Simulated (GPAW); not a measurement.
# The potassium K edge of KBr

KBr (space group Pm3̄m, No. 221), with a = 4.043 Å. Nearest to the absorbing atom are eight Br at 3.50 Å and six K at 4.04 Å. The potassium K edge was computed with LDA in GPAW, from dipole transitions into the empty bands. One of the 4 atoms of the repeated cell carries a full core hole. Each line is drawn as a Gaussian of 0.9 eV full width that widens to 3.5 eV at 25 eV.

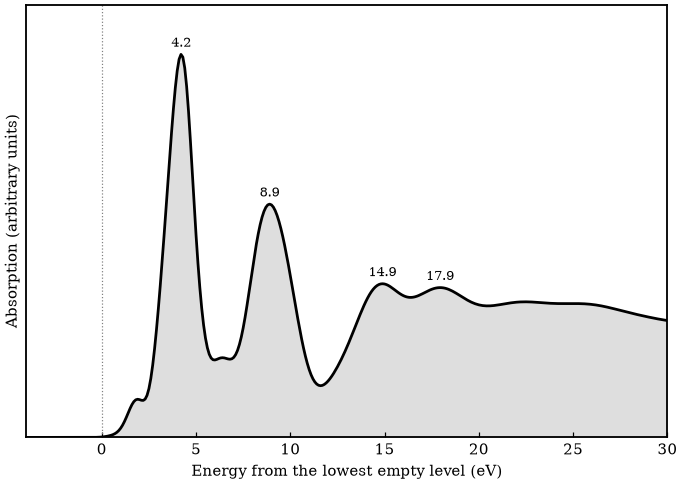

The strongest maximum lies 4.2 eV above the lowest empty level; further maxima stand at 8.9 eV, 14.9 eV, 17.9 eV and 22.5 eV. Half of the greatest height is reached at 3.3 eV. The holes repeat every 5.7 Å, close enough that they may still act on each other. This is not the usual form of KBr, which has the space group Fm3̄m.

Wall times of the underlying runs (GPAW, LDA, KBr, cutoff 430 eV), all on 4 MPI ranks of Intel Xeon Platinum 8488C (Sapphire Rapids), shared host:

| run | atoms | k-mesh | spectrum's k-mesh | empty bands | core hole | wall time |
| --- | --- | --- | --- | --- | --- | --- |
| SCF | 2 | 6×6×6 | – | – | – | 4.4 s |
| core-level spectrum | 4 | 5×5×5 | 6×6×6 | 82 | FCH | 16 s |
